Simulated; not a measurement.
# CoC$_{2}$S$_{2}$N$_{2}$: single-point calculation (part 1 of 3)

CoC$_{2}$S$_{2}$N$_{2}$ (C2/m, 7 atoms in the cell), computed with DFT PBE+U+J, scalar-relativistic, plane waves, PAW, U = 5 eV, J = 0.5 eV on Co atom 1 d, spin-polarised.

The structure derives from an entry of the Crystallography Open Database. It belongs to a series of runs on one base structure; here: random orbitals: random, high filling. Figures and captions count atoms from 1; the log counts them from 0 in places.

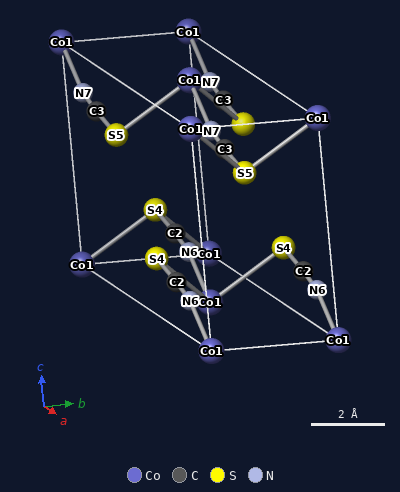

Figure 1. The input geometry (ball-and-stick view of the cell 2 times as large as that of the calculation, set on its symmetry axes, seen slightly off an axis; atoms are numbered from 1 in the order of the input).

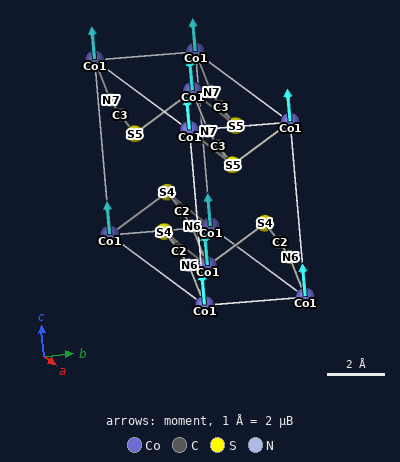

Figure 2. Magnetic moments of the sites as teal arrows (ball-and-stick view of the cell 2 times as large as that of the calculation, set on its symmetry axes, seen slightly off an axis; atoms are numbered from 1 in the order of the input); small moments hardly show. The run is collinear, so the axis drawn is arbitrary. Site moments: Co1 (2.50 μB). They are counted near the atoms and needn't add up to the moment of the cell.

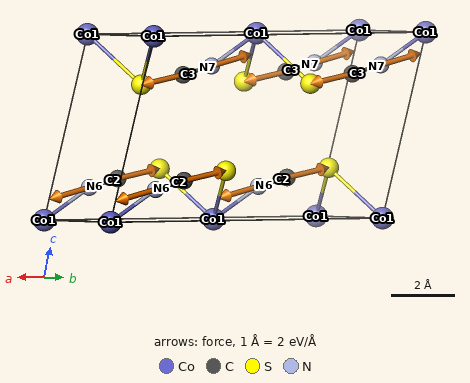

Figure 3. Forces on the atoms as orange arrows (ball-and-stick view of the cell 2 times as large as that of the calculation, set on its symmetry axes, seen at an oblique angle; atoms are numbered from 1 in the order of the input); the smallest are left out. The largest act on C2, C3 (3.38 eV/Å); N6, N7 (3.23 eV/Å). The geometry is not a stationary point of this energy.

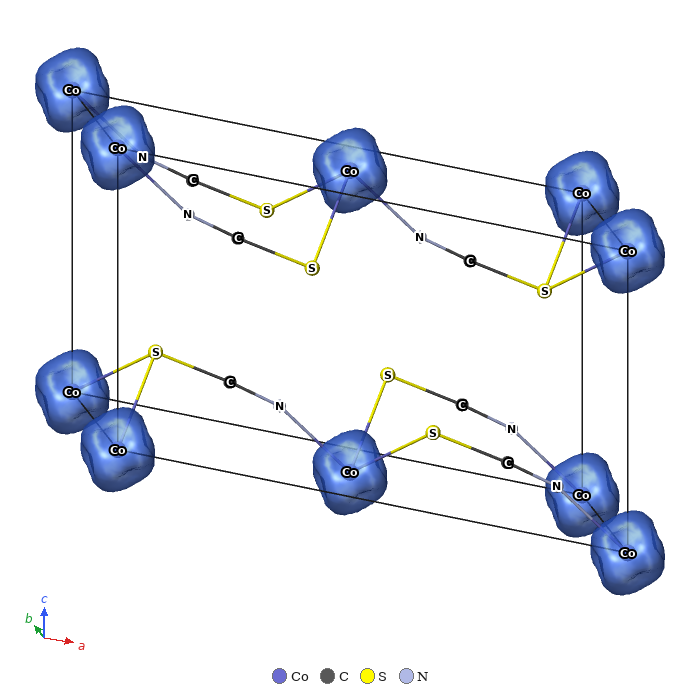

Figure 4. Isosurfaces of the spin density at +0.3 (blue) and −0.3 e/Å³ (red), seen slightly off an axis. Sticks mark near contacts. The outline is the cell set on symmetry axes. The cell of the calculation (7 atoms) carries 3.0 μB net. Only one sign reaches the isovalue. In a PAW calculation such maps are meaningful between the atoms, not at the nuclei.

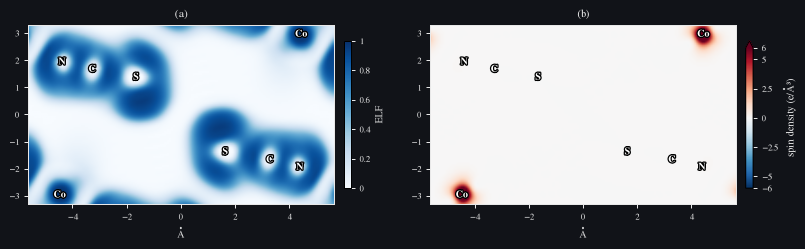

Figure 5. (a) electron localisation function; (b) magnetisation density (up minus down) on the (010) plane of the conventional cell. The section cuts through Co, C, S and N sites. C–N (1.14 Å): the ELF peaks at about 0.85 between the atoms (inside overlapping PAW spheres, so only a guide) (a double or triple bond). C–S (1.66 Å): the ELF peaks at about 0.90 between the atoms (a shared electron pair). The strong features right at Co lie inside the PAW spheres (semicore, d or f shells) and say nothing about bonding. The cell of the calculation (7 atoms) carries 3.0 μB net.

These pictures come from the run below.

**The input**
```yaml
crystal:
  lattice:
    - [5.29795025, -1.86252009, 0.0]
    - [5.29795025, 1.86252009, 0.0]
    - [-1.68529008, 0.0, 5.93119028]
  atoms:
    - { symbol: Co, position: [0.0, 0.0, 0.0], spin: 3.0 }
    - { symbol: C, position: [0.76443, 0.76443, 0.21862] }
    - { symbol: C, position: [0.23557, 0.23557, 0.78138] }
    - { symbol: S, position: [0.61852, 0.61852, 0.26806] }
    - { symbol: S, position: [0.38148, 0.38148, 0.73194] }
    - { symbol: "N", position: [0.86195, 0.86195, 0.17294] }
    - { symbol: "N", position: [0.13805, 0.13805, 0.82706] }
basis:
  ecutwfc: 420
  ecutrho_ratio: 4
kpoints:
  mp_grid: { grid: [5, 5, 3] }
hamiltonian:
  xc: pbe
  hubbard:
    sites:
      - { site: 0, l: d, u: 5.0, j: 0.5, starting_ns: [{ spin: up, occupation_matrix: s0up }, { spin: down, occupation_matrix: s0down }] }
    occupation_matrices:
      s0up:
        matrix:
          - [0.97, 0.0, 0.0, 0.0, 0.0]
          - [0.0, 0.97, 0.0, 0.0, 0.0]
          - [0.0, 0.0, 0.97, 0.0, 0.0]
          - [0.0, 0.0, 0.0, 0.97, 0.0]
          - [0.0, 0.0, 0.0, 0.0, 0.97]
      s0down:
        matrix:
          - [0.58679, 0.28514, 0.02845, 0.34414, -0.12906]
          - [0.28514, 0.72415, 0.0912, -0.28677, -0.0355]
          - [0.02845, 0.0912, 0.03197, -0.04579, -0.00244]
          - [0.34414, -0.28677, -0.04579, 0.60616, -0.1025]
          - [-0.12906, -0.0355, -0.00244, -0.1025, 0.05093]
    ns_hold: { iters: 12 }
scf:
  occupations: { method: gaussian, width: 0.05 }
  lower_state_search: "off"
  max_iter: 150
output:
  forces: true
  stress: true
  eigenvalues: true
  populations: true
  hubbard: { sites: [{ site: 0, l: d }] }
  write_density: true
  write_potential: true
  elf: true
  volumetric_format: npy
magnetization:
  spin_polarized: true
```

Launch command:
```bash
dft run input.yaml --threads 4 --pin off --max-ram 6144MiB --backend cpu --events-out ev --progress --plain --runs-dir out
```

**The program's output**
```
Warning: crystal.symmetry: narrowed to the stabiliser of the occupation matrices — unitary ops 4 → 2; lowered by the specified shell (site 0, l: d); largest admitted image defect 4.4e-16, smallest excluded 2.6e-1 — at a splitting's scale: the group the occupation matrices' own texture admits
Co: projections on atomic orbitals take those of the free atom [Ne] 3s2 3p6 3d7 4s2, of charge +0.00 (hamiltonian.pseudopotentials.projection_atoms); the dataset's partial waves leave at most 1.4e-6 of an orbital's norm unspanned inside its sphere
C: projections on atomic orbitals take those of the free atom [He] 2s2 2p2, of charge +0.00 (hamiltonian.pseudopotentials.projection_atoms); the dataset's partial waves leave at most 3.7e-9 of an orbital's norm unspanned inside its sphere
S: projections on atomic orbitals take those of the free atom [Ne] 3s2 3p4, of charge +0.00 (hamiltonian.pseudopotentials.projection_atoms); the dataset's partial waves leave at most 1.6e-7 of an orbital's norm unspanned inside its sphere
N: projections on atomic orbitals take those of the free atom [He] 2s2 2p3, of charge +0.00 (hamiltonian.pseudopotentials.projection_atoms); the dataset's partial waves leave at most 9.3e-9 of an orbital's norm unspanned inside its sphere
Engine: dft, aarch64-unknown-linux-gnu
Pseudopotentials: kind: paw
Pseudopotential: Co, paw, valence charge 17, recommended cutoff 420 eV (normal), Co.paw
Pseudopotential: C, paw, valence charge 4, recommended cutoff 420 eV (normal), C.paw
Pseudopotential: S, paw, valence charge 6, recommended cutoff 420 eV (normal), S.paw
Pseudopotential: N, paw, valence charge 5, recommended cutoff 420 eV (normal), N.paw
Functional definition: PBE
  parameter kappa = 0.804
  parameter beta = 0.06672455060314922
  exchange = pbe_x(kappa = kappa, mu = beta*pi^2/3)
  correlation = pbe_c(beta = beta)
Crystal: 7 atoms, lattice volume = 117.053 Å³
Basis set: ecut = 420 eV, 2277 PW (Γ), exchange–correlation on 80×80×90 points (8 copies of the dense FFT grid, shifted against one another)
Bands: 32, of which v1, the nominal top of the filled ones, is band 24 counted from 1 (23 counted from 0)
Symmetry: 2 space group operations
k-points: 38 of 75
Non-local potential: Co, projectors of the file, l = 0: 3, l = 1: 2, l = 2: 3, l = 3: 1
Non-local potential: C, projectors of the file, l = 0: 2, l = 1: 2, l = 2: 1
Non-local potential: S, projectors of the file, l = 0: 2, l = 1: 2, l = 2: 2
Non-local potential: N, projectors of the file, l = 0: 2, l = 1: 2, l = 2: 1
PAW form: soft (Blöchl's): semilocal exchange-correlation on the pseudo side does not see the compensation charge
PAW one-centre angular grid: Co, 590 points (default); XC on 64 Gauss nodes
PAW one-centre angular grid: C, 110 points (default); XC on 64 Gauss nodes
PAW one-centre angular grid: S, 110 points (default); XC on 64 Gauss nodes
PAW one-centre angular grid: N, 110 points (default); XC on 64 Gauss nodes
Initial density: superposition of atomic densities (chi_scale 0.1, normalization cell, long waves kept (reshape's long-wave potential 0.20 eV rms))
Starting moments: Σ|m| = 3 μB on 1 of 7 sites
Initial wavefunctions: pseudopotential atomic-orbital guess
Functional: x = pbe(κ = 0.804, μ = 0.2195149727645171), c = pbe(β = 0.06672455060314922)
```

The run behind this (7 atoms in its input) took 99 s of wall time on 4 threads of Arm Neoverse V1, with a peak memory of 1 GiB. The host was shared with other jobs. The program was a development build.
